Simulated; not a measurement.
# TePb (Fm-3m): zone-centre modes under pressure, part 2 of 3

Aim: how do the optical modes of TePb (Fm-3m) move with volume?

DFT LDA, scalar-relativistic, plane waves, PAW; PAW set soft_1.

So far. Step 4 (Tight relaxation): The forces vanish by symmetry and the pressure is 0.000 GPa, within the tolerances set. The cell now holds 32.47 Å³/atom.

In doubt: the program warns that the response may not be converged on this k-mesh (step 5), which bears on the force constants and all frequencies.

## Step 5: Modes at rest

The modes at rest are the reference of the series, and the response to a field gives the dielectric tensor and the Born charges.

Contents of input.yaml:

```yaml
crystal:
  lattice:
    - [0.0, 3.1901259365, 3.1901259365]
    - [3.1901259365, 0.0, 3.1901259365]
    - [3.1901259365, 3.1901259365, 0.0]
  atoms:
    - { symbol: Te, position: [0.5, 0.5, 0.5] }
    - { symbol: Pb, position: [0.0, 0.0, 0.0] }
kpoints:
  mp_grid: { grid: [20, 20, 20] }
hamiltonian:
  xc: lda
  pseudopotentials: { kind: paw, paw: { folder: soft_1 }, xc_functional: pbe }
scf:
  occupations: { method: fixed }
output:
  eigenvalues: true
phonons:
  method: dfpt
  dielectric: true
  rigid_motions: translations
  raman: true
```

Command:

```console
$ dft run input.yaml --threads 4 --pin off --max-ram 10240MiB --backend cpu --events-out ev --progress --plain --runs-dir out
```

Numbers of over 12 decimals in the logs are rounded to 6 here.

What it wrote:

```text
[...]
Crystal: 2 atoms, lattice volume = 64.931 Å³
Basis set: ecut = 420 eV, 1243 PW (Γ), exchange–correlation on 64×64×64 points (8 copies of the dense FFT grid, shifted against one another)
Bands: 19, of which v1, the nominal top of the filled ones, is band 15 counted from 1 (14 counted from 0)
Symmetry: 48 space group operations
k-points: 641 of 8000 (irreducible under 8 space group operations, time reversal used)
[...]
SCF iter   1: F=—  HF=-18432.522902 eV  |F-HF|=—  |Δ(HF+E_count)|=         —  Δρ=2.55e-2  dr2=1.14e0  ethr=3.10e-3  ⟨swp⟩=5.0  Hψ=55041  notcnv=0  defer=1178
[...]
SCF iter   9: F=-18432.131796 eV  HF=-18432.131796 eV  |F-HF|=0.00e0  |Δ(HF+E_count)|=  6.55e-11  Δρ=7.80e-8  dr2=3.10e-12  ethr=1.00e-12  ⟨swp⟩=11.2  Hψ=89648  notcnv=0
SCF 1 converged in 9 iterations: F = -18432.131796 eV  dr2 = 3.10e-12
[...]
NSCF: frozen V_eff on 1 k-points
DFPT response loops at Γ: preconditioner auto → none (the input reference at scf.mixing.eps_inf says where Resta's filter doesn't serve); β = 0.50; Broyden in place of MSR1
── the response to a field inside a basis, on 20×20×20 k-points: an SCF that follows is theirs, and a resumed run solves both again ──
Bands: 16, of which v1, the nominal top of the filled ones, is band 15 counted from 1 (14 counted from 0)
k-points: 770
[...]
Eigensolver: Dense (770 Hₖ)
SCF iter   1: F=—  HF=-18432.122581 eV  |F-HF|=—  |Δ(HF+E_count)|=         —  Δρ=1.26e-4  dr2=2.17e-6  ethr=1.00e-1
[...]
SCF iter   5: F=-18432.122582 eV  HF=-18432.122582 eV  |F-HF|=2.55e-11  |Δ(HF+E_count)|=   1.06e-9  Δρ=4.42e-7  dr2=9.39e-11  ethr=1.29e-11
SCF 1 converged in 5 iterations: F = -18432.122582 eV  dr2 = 9.39e-11
[...]
WARN: field response: ε∞ stands inside a basis, on 20×20×20 points; the force constants stand on the 20×20×20 k-mesh, whose period is 13.26 times the interband length at k = (0.0000, 0.0000, -0.5000), direct gap 0.576 eV, under 14: take them and everything formed from them as unconverged, and compare with a denser kpoints.mp_grid
SCF converged after 9 iterations
Free energy (F): -18432.131796 eV
[...]
Internal energy: -18432.131796 eV  (E = F + TS)
E sigma→0 (E₀):  -18432.131796 eV
Fermi energy:    9.052294 eV
[...]
--- Band table (eV; the first three rows and the last of 641) ---
  k-point 0: bands = [... 11 lower, 3.4107, 7.5833, 7.5833, 7.5833, 13.1015, 13.1015, 13.1015, 14.8275]
  k-point 1: bands = [... 11 lower, 3.3273, 7.5901, 7.5901, 7.6334, 12.9364, 12.9842, 12.9842, 14.7549]
  k-point 2: bands = [... 11 lower, 3.0937, 7.6107, 7.6107, 7.7680, 12.5377, 12.6814, 12.6814, 14.6427]
  k-point 640: bands = [... 11 lower, 0.8369, 5.0067, 5.0067, 8.6620, 10.6186, 14.2567, 14.2567, 15.9553]
--- Phonons (Γ-DFPT): 2 representative perturbations + reference, on 641 of 8000 k-points (Σ response iterations 6) ---
  k mesh reduced under 8 symmetry operations, with k and −k counted as one. Each operation leaves every solved perturbation unchanged. A smaller set is not considered because the run solves the response to a homogeneous field
  ASR residual: 9.309e-5 → 0.000e0 eV/Å²; symmetrization residual: 6.370e-6 eV/Å²
  ASR residual per site (eV/Å²): 2.21e-5 9.31e-5
  Γ frequencies (cm⁻¹): 0.00 0.00 0.00 47.46 47.46 47.46
  ε∞ (high-frequency dielectric tensor):
       32.780315    -0.000000    -0.000000
       -0.000000    32.780315     0.000000
       -0.000000     0.000000    32.780315
  ε⁰ (static dielectric tensor: ions relaxed, cell fixed):
      189.121876    -0.000000    -0.000000
       -0.000000   189.121876    -0.000000
       -0.000000    -0.000000   189.121876
  ε⁰ − ε∞ (ionic part):
      156.341561    -0.000000    -0.000000
       -0.000000   156.341561    -0.000000
       -0.000000    -0.000000   156.341561
  softest optical mode at Γ: 47.46 cm⁻¹; the repairs (sum rule, projections) moved no ω² at Γ by more than (0.45 cm⁻¹)²
  Born effective charges Z* (e; rows j = field, columns β = displacement):
    site 0:
        -6.05772   -0.00000    0.00000
         0.00000   -6.05772   -0.00000
        -0.00000    0.00000   -6.05772
    site 1:
         6.05772    0.00000   -0.00000
        -0.00000    6.05772    0.00000
         0.00000   -0.00000    6.05772
  Z* charge neutrality: 4.577e-3 e pre-enforcement
  solved inside a basis spanned on kpoints, on 20×20×20 k-points transformed towards the longest dipole: ε∞ is read to err by 1.2e-1, Z* by 2.7e-2 e (field_mesh: kpoints solves on kpoints); Z* is corrected for what the basis lacks
  Raman tensors (in the event stream and the table raman_tensors.tsv): an entry may err by 6.8e-2 Å², one of the second-order susceptibility by 3.9e-17 pm/V (basis, points and sum rule); their sum over the sites missed zero by 1.536e-19 Å² ahead of its enforcement
  optical modes at Γ without the LO–TO term, one row a degenerate level:
      ω (cm⁻¹)  modes    IR ((D/Å)²/amu)  static Raman (Å⁴/amu)  depolarisation
         47.46      3            32.1623                 0.0000               —
  optical modes at Γ + LO–TO along q̂ = [1.0000, 0.0000, 0.0000]:
      ω (cm⁻¹)  modes    IR ((D/Å)²/amu)  static Raman (Å⁴/amu)  depolarisation
         47.46      2            21.4415                 0.0000               —
        114.00      1            10.7208                 0.0000               —
  optical modes at Γ + LO–TO along q̂ = [0.0000, 1.0000, 0.0000]:
      ω (cm⁻¹)  modes    IR ((D/Å)²/amu)  static Raman (Å⁴/amu)  depolarisation
         47.46      2            21.4415                 0.0000               —
        114.00      1            10.7208                 0.0000               —
  optical modes at Γ + LO–TO along q̂ = [0.0000, 0.0000, 1.0000]:
      ω (cm⁻¹)  modes    IR ((D/Å)²/amu)  static Raman (Å⁴/amu)  depolarisation
         47.46      2            21.4415                 0.0000               —
        114.00      1            10.7208                 0.0000               —
```

It took 19 min on 4 threads of Arm Neoverse V1, shared host; peak memory 5.2 GiB.

Numbers from this step:

```yaml
sum_rule_residual_before_enforcement: 9.31e-5 eV/Å²
miss_of_the_charge_sum_rule: 0.004577 e
estimated_error_of_the_dielectric_tensor: 0.1161
estimated_error_of_the_born_charges: 0.02664 e
point_group: m-3m
highest_optical_mode_at_the_zone_centre_no_lo_to_term: 47.46 cm⁻¹
lowest_optical_zone_centre_mode: 47.46 cm⁻¹
mean_high_frequency_dielectric_constant: 32.78
largest_born_charge_third_of_the_trace: -6.058 e
mean_static_dielectric_constant: 189.1
top_of_the_zone_centre_spectrum_with_the_field: 114 cm⁻¹
```

Without the LO-TO term. Patterns of degenerate modes are one choice out of their space. The modes at Γ (shares of kinetic energy by element, %):

| mode | frequency (cm⁻¹) | symmetry | Te % | Pb % |
| --- | --- | --- | --- | --- |
| 1 | 0.0 | acoustic | 38 | 62 |
| 2 | 0.0 | acoustic | 38 | 62 |
| 3 | 0.0 | acoustic | 38 | 62 |
| 4 | 47.5 | T1u | 62 | 38 |
| 5 | 47.5 | T1u | 62 | 38 |
| 6 | 47.5 | T1u | 62 | 38 |

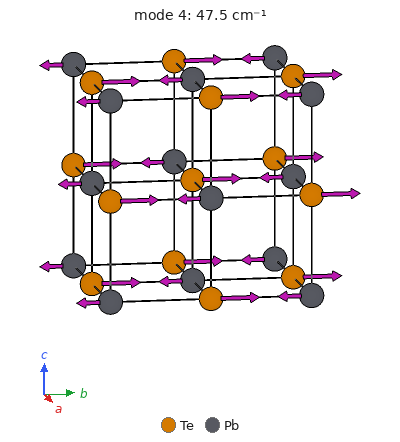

Displacement patterns of mode 4 at Γ; arrows are exaggerated. Some periodic images of atoms are drawn too.

Optical modes at the zone centre, without and with the macroscopic field of the longitudinal modes; each column is sorted by frequency, so a row need not hold one and the same mode. Modes with and without the field, by row:

| rank among optical modes | no field (cm⁻¹) | q along (1, 0, 0) (cm⁻¹) |
| --- | --- | --- |
| 1 | 47.5 | 47.5 |
| 2 | 47.5 | 47.5 |
| 3 | 47.5 | 114 |

Born charge (rows field, columns displacement) (e), principal values of the symmetric part by kind of site:

| atom | atoms with these values | low | middle | high | mean |
| --- | --- | --- | --- | --- | --- |
| Te1 | 1 | -6.06 | -6.06 | -6.06 | -6.06 |
| Pb2 | 1 | 6.06 | 6.06 | 6.06 | 6.06 |

In full for Pb2:

```
6.06 0.00 0.00
0.00 6.06 0.00
0.00 0.00 6.06
```

High-frequency dielectric tensor:

```
32.78  0.00  0.00
 0.00 32.78  0.00
 0.00  0.00 32.78
```

Static dielectric tensor (ions relaxed, fixed cell):

```
189.1   0.0   0.0
  0.0 189.1   0.0
  0.0   0.0 189.1
```

Transverse modes. Lines of the infrared spectrum (strongest = 100):

| position (cm⁻¹) | label | relative intensity |
| --- | --- | --- |
| 48 | T1u | 100 |

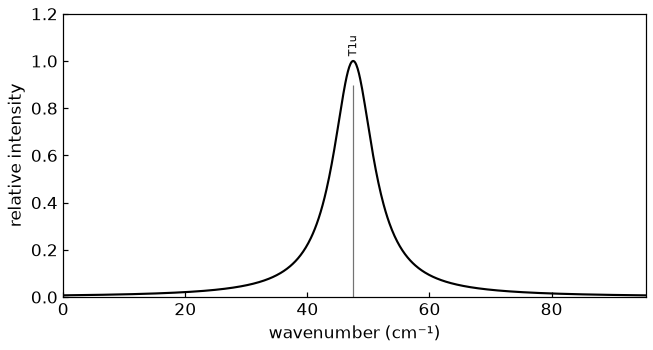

The infrared spectrum, broadened with Lorentzians of width 8 cm⁻¹; bars mark the lines.

Before it was imposed, the acoustic sum rule was missed by 9.3e-5 eV/Å² and the charge sum rule by 0.0046 e. Small misses are needed for a sound result but don't prove that mesh and cutoff are converged. The lowest optical mode is real, 47.5 cm⁻¹.

The log warns of the k mesh: “the force constants stand on the 20×20×20 k-mesh, whose period is 13.26 times the interband length at k = (0.0000, 0.0000, -0.5000), direct gap 0.576 eV, under 14: take them and everything formed from them as unconverged”. So the frequencies of this run count as unconverged too.

## Step 6: Ground state of a member: 1.06 times the volume at rest

The cell is set to 1.06 times the volume at rest; symmetry leaves nothing else free, so this is a single point.

input.yaml, the sections that differ from step 5:

```yaml
crystal:
  lattice:
    - [0.0, 3.25269331, 3.25269331]
    - [3.25269331, 0.0, 3.25269331]
    - [3.25269331, 3.25269331, 0.0]
  atoms:
    - { symbol: Te, position: [0.5, 0.5, 0.5] }
    - { symbol: Pb, position: [0.0, 0.0, 0.0] }
scf:
  occupations: { method: gaussian, width: 0.02 }
output:
  forces: true
  stress: true
  eigenvalues: true
# kpoints, hamiltonian: as in step 5
# phonons: removed
```

What it wrote:

```text
[...]
Crystal: 2 atoms, lattice volume = 68.827 Å³
Basis set: ecut = 420 eV, 1363 PW (Γ)
Bands: 19, of which v1, the nominal top of the filled ones, is band 15 counted from 1 (14 counted from 0)
Symmetry: 48 space group operations
[...]
k-points: 256 of 8000
[...]
SCF iter   1: F=—  HF=-18432.541897 eV  |F-HF|=—  |Δ(HF+E_count)|=         —  Δρ=2.58e-2  dr2=1.32e0  ethr=3.10e-3  ⟨swp⟩=7.9  Hψ=28283  notcnv=0
[...]
SCF iter   7: F=-18432.099883 eV  HF=-18432.099883 eV  |F-HF|=5.43e-9  |Δ(HF+E_count)|=   3.98e-8  Δρ=3.45e-6  dr2=8.73e-9  ethr=2.25e-10  ⟨swp⟩=3.0  Hψ=17809  notcnv=0
SCF 1 converged in 7 iterations: F = -18432.099883 eV  dr2 = 8.73e-9
[...]
SCF converged after 7 iterations
Free energy (F): -18432.099883 eV
[...]
Internal energy: -18432.099883 eV  (E = F + TS)
E sigma→0 (E₀):  -18432.099883 eV
Fermi energy:    8.444997 eV
[...]
--- Stress (GPa, compression-positive) ---
       -2.487835       0.000000       0.000000
       -0.000000      -2.487835      -0.000000
        0.000000       0.000000      -2.487835
  P = ⅓ Tr σ = -2.4878 GPa (-24.878 kbar)
--- Band table (eV; the first three rows and the last of 256) ---
  k-point 0: bands = [... 11 lower, 2.3222, 6.8651, 6.8651, 6.8651, 12.0932, 12.0932, 12.0932, 14.0113]
  k-point 1: bands = [... 11 lower, 2.2552, 6.8714, 6.8714, 6.9022, 11.9389, 11.9876, 11.9876, 13.9472]
  k-point 2: bands = [... 11 lower, 2.0647, 6.8905, 6.8905, 7.0039, 11.5628, 11.7117, 11.7117, 13.8428]
  k-point 255: bands = [... 11 lower, 0.1097, 4.4777, 4.4777, 7.8083, 9.7342, 13.3012, 13.3012, 14.8711]
```

The job ended after 5.9 s (4 threads; peak memory 0.53 GiB).

This step gave:

```
pressure          : -2.488 GPa
gap on the k-mesh : 0.6949 eV
volume per atom   : 34.41 Å³
```

The forces vanish by symmetry, at a pressure of -2.49 GPa.

## Step 7: Zone-centre modes of the member: 1.06 times the volume at rest

The zone-centre modes follow for 1.06 times the volume at rest, with the response to a field.

input.yaml: that of step 6 with these lines changed.

```diff
@@ -14,6 +14,8 @@
 scf:
-  occupations: { method: gaussian, width: 0.02 }
+  occupations: { method: fixed }
 output:
-  forces: true
-  stress: true
   eigenvalues: true
+phonons:
+  method: dfpt
+  dielectric: true
+  rigid_motions: translations
```

What it wrote:

```text
[...]
Crystal: 2 atoms, lattice volume = 68.827 Å³
Basis set: ecut = 420 eV, 1363 PW (Γ), exchange–correlation on 64×64×64 points (8 copies of the dense FFT grid, shifted against one another)
Bands: 19, of which v1, the nominal top of the filled ones, is band 15 counted from 1 (14 counted from 0)
Symmetry: 48 space group operations
k-points: 641 of 8000 (irreducible under 8 space group operations, time reversal used)
[...]
SCF iter   1: F=—  HF=-18432.542615 eV  |F-HF|=—  |Δ(HF+E_count)|=         —  Δρ=2.59e-2  dr2=1.32e0  ethr=3.10e-3  ⟨swp⟩=5.0  Hψ=54110  notcnv=0  defer=1162
[...]
SCF iter   8: F=-18432.099884 eV  HF=-18432.099884 eV  |F-HF|=2.18e-11  |Δ(HF+E_count)|=   2.46e-9  Δρ=1.79e-7  dr2=1.57e-11  ethr=1.00e-12  ⟨swp⟩=10.2  Hψ=101192  notcnv=0
SCF 1 converged in 8 iterations: F = -18432.099884 eV  dr2 = 1.57e-11
[...]
Bands: 16, of which v1, the nominal top of the filled ones, is band 15 counted from 1 (14 counted from 0)
k-points: 770 of 8000 (irreducible under 12 space group operations)
[...]
Eigensolver: Dense (770 Hₖ)
SCF iter   1: F=—  HF=-18432.090399 eV  |F-HF|=—  |Δ(HF+E_count)|=         —  Δρ=1.15e-4  dr2=2.07e-6  ethr=1.00e-1
[...]
SCF iter   3: F=-18432.090400 eV  HF=-18432.090400 eV  |F-HF|=4.29e-8  |Δ(HF+E_count)|=   2.44e-7  Δρ=1.02e-5  dr2=7.05e-8  ethr=1.52e-9
SCF 1 converged in 3 iterations: F = -18432.090400 eV  dr2 = 7.05e-8
[...]
SCF converged after 8 iterations
Free energy (F): -18432.099884 eV
[...]
Internal energy: -18432.099884 eV  (E = F + TS)
E sigma→0 (E₀):  -18432.099884 eV
Fermi energy:    8.097552 eV
[...]
--- Band table (eV; the first three rows and the last of 641) ---
  k-point 0: bands = [... 11 lower, 2.3223, 6.8650, 6.8650, 6.8650, 12.0933, 12.0933, 12.0933, 14.0113]
  k-point 1: bands = [... 11 lower, 2.2552, 6.8713, 6.8713, 6.9022, 11.9389, 11.9876, 11.9876, 13.9472]
  k-point 2: bands = [... 11 lower, 2.0647, 6.8905, 6.8905, 7.0039, 11.5628, 11.7117, 11.7117, 13.8428]
  k-point 640: bands = [... 11 lower, 0.1097, 4.4777, 4.4777, 7.8083, 9.7342, 13.3011, 13.3011, 14.8711]
[...]
ASR residual: 2.424e-4 → 0.000e0 eV/Å²; symmetrization residual: 1.709e-6 eV/Å²
  ASR residual per site (eV/Å²): 2.42e-4 1.88e-4
  Γ frequencies (cm⁻¹): 0.00 0.00 0.00 13.37 13.37 13.37
  ε∞ (high-frequency dielectric tensor):
       29.656952     0.000000     0.000000
        0.000000    29.656952    -0.000000
        0.000000    -0.000000    29.656952
  ε⁰ (static dielectric tensor: ions relaxed, cell fixed):
     1811.035190     0.000000     0.000000
        0.000000  1811.035190     0.000000
        0.000000     0.000000  1811.035190
  ε⁰ − ε∞ (ionic part):
     1781.378238     0.000000     0.000000
        0.000000  1781.378238     0.000000
        0.000000     0.000000  1781.378238
[...]
Born effective charges Z* (e; rows j = field, columns β = displacement):
    site 0:
        -5.93075   -0.00000   -0.00000
         0.00000   -5.93075   -0.00000
         0.00000    0.00000   -5.93075
    site 1:
         5.93075    0.00000    0.00000
        -0.00000    5.93075    0.00000
        -0.00000   -0.00000    5.93075
  Z* charge neutrality: 5.223e-3 e pre-enforcement
  solved inside a basis spanned on kpoints, on 20×20×20 k-points, its susceptibility summed on 24×24×24: ε∞ is read to err by 1.1e-1, Z* by 2.5e-2 e (field_mesh: kpoints solves on kpoints); Z* is corrected for what the basis lacks
  optical modes at Γ without the LO–TO term, one row a degenerate level:
      ω (cm⁻¹)  modes    IR ((D/Å)²/amu)
         13.37      3            30.8281
  optical modes at Γ + LO–TO along q̂ = [1.0000, 0.0000, 0.0000]:
      ω (cm⁻¹)  modes    IR ((D/Å)²/amu)
         13.37      2            20.5521
        104.48      1            10.2760
  optical modes at Γ + LO–TO along q̂ = [0.0000, 1.0000, 0.0000]:
      ω (cm⁻¹)  modes    IR ((D/Å)²/amu)
         13.37      2            20.5521
        104.48      1            10.2760
  optical modes at Γ + LO–TO along q̂ = [0.0000, 0.0000, 1.0000]:
      ω (cm⁻¹)  modes    IR ((D/Å)²/amu)
         13.37      2            20.5521
        104.48      1            10.2760
```

The job ended after 3.8 min (4 threads; peak memory 3.2 GiB).

This step gave:

| Item | Value |
| --- | --- |
| sum-rule residual before enforcement | 2.42e-4 eV/Å² |
| miss of the charge sum rule | 0.005223 e |
| estimated error of the dielectric tensor | 0.1079 |
| estimated error of the Born charges | 0.02459 e |
| highest optical mode at the zone centre (no LO-TO term) | 13.37 cm⁻¹ |
| lowest optical zone-centre mode | 13.37 cm⁻¹ |
| mean high-frequency dielectric constant | 29.66 |
| largest Born charge (third of the trace) | -5.931 e |
| mean static dielectric constant | 1811 |
| top of the zone-centre spectrum with the field | 104.5 cm⁻¹ |

Without the LO-TO term. Patterns of degenerate modes are one choice out of their space. Modes at Γ, with each element's share of the kinetic energy:

| mode | frequency (cm⁻¹) | symmetry | Te % | Pb % |
| --- | --- | --- | --- | --- |
| 1 | 0.0 | acoustic | 38 | 62 |
| 2 | 0.0 | acoustic | 38 | 62 |
| 3 | 0.0 | acoustic | 38 | 62 |
| 4 | 13.4 | T1u | 62 | 38 |
| 5 | 13.4 | T1u | 62 | 38 |
| 6 | 13.4 | T1u | 62 | 38 |

Transverse modes. Lines of the infrared spectrum (strongest = 100):

| position (cm⁻¹) | label | relative intensity |
| --- | --- | --- |
| 13 | T1u | 100 |

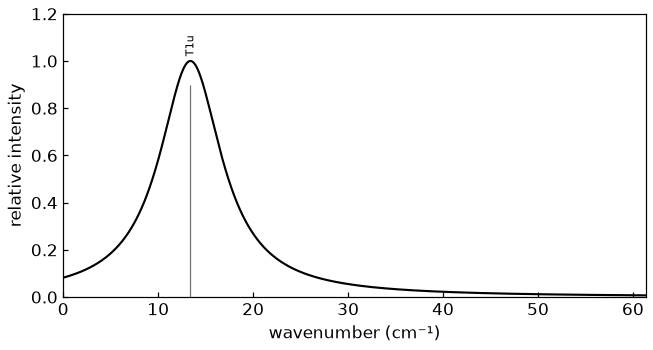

The infrared spectrum, broadened with Lorentzians of width 8 cm⁻¹; bars mark the lines.

The optical mode without the LO-TO term lies at 13.4 cm⁻¹.

Between step 5 and this run (volume ratio 1.06) the value for the mean static dielectric tensor (ions relaxed, fixed cell) moves from 189 to 1811 (+858 %).

## Step 8: Ground state of a member: 0.9 times the volume at rest

The cell is set to 0.9 times the volume at rest; symmetry leaves nothing else free, so this is a single point.

input.yaml, the sections that differ from step 7:

```yaml
crystal:
  lattice:
    - [0.0, 3.0800327272, 3.0800327272]
    - [3.0800327272, 0.0, 3.0800327272]
    - [3.0800327272, 3.0800327272, 0.0]
  atoms:
    - { symbol: Te, position: [0.5, 0.5, 0.5] }
    - { symbol: Pb, position: [0.0, 0.0, 0.0] }
scf:
  occupations: { method: gaussian, width: 0.02 }
output:
  forces: true
  stress: true
  eigenvalues: true
# kpoints, hamiltonian: as in step 7
# phonons: removed
```

What it wrote:

```text
[...]
Crystal: 2 atoms, lattice volume = 58.438 Å³
Basis set: ecut = 420 eV, 1139 PW (Γ)
Bands: 19, of which v1, the nominal top of the filled ones, is band 15 counted from 1 (14 counted from 0)
Symmetry: 48 space group operations
[...]
k-points: 256 of 8000
[...]
--- Band table (eV; the first three rows and the last of 256) ---
  k-point 0: bands = [... 11 lower, 5.5645, 8.9977, 8.9977, 8.9977, 15.0495, 15.0495, 15.0495, 16.4312]
  k-point 1: bands = [... 11 lower, 5.4372, 9.0056, 9.0056, 9.0851, 14.8605, 14.9091, 14.9091, 16.3363]
  k-point 2: bands = [... 11 lower, 5.0962, 9.0298, 9.0298, 9.3065, 14.4157, 14.5557, 14.5557, 16.2074]
  k-point 255: bands = [... 11 lower, 2.2203, 6.0475, 6.0475, 10.3658, 12.3522, 16.0111, 16.0111, 18.1794]
[key lines of the parts left out:]
SCF converged after 7 iterations
Free energy (F): -18432.012036 eV
Fermi energy:    11.110124 eV
P = ⅓ Tr σ = 6.5114 GPa (65.114 kbar)
```

Elapsed: 4 s, on 4 threads; peak memory 0.5 GiB; 15 s of CPU time.

This step gave:

* pressure: 6.511 GPa
* gap on the k-mesh: 0.3045 eV
* volume per atom: 29.22 Å³

The forces vanish by symmetry, at a pressure of 6.51 GPa.

(Continued in part 3 of 3.)

[Logs are printed without paths, hosts, clocks, repeated set-up lines and the standing remarks that a program may print on its own settings, such as how far it seeks lower states.]

[Hosts, paths, dates, database ids (printed as entryN), source tags and the programs' standing remarks are cut or masked in the printed files.]
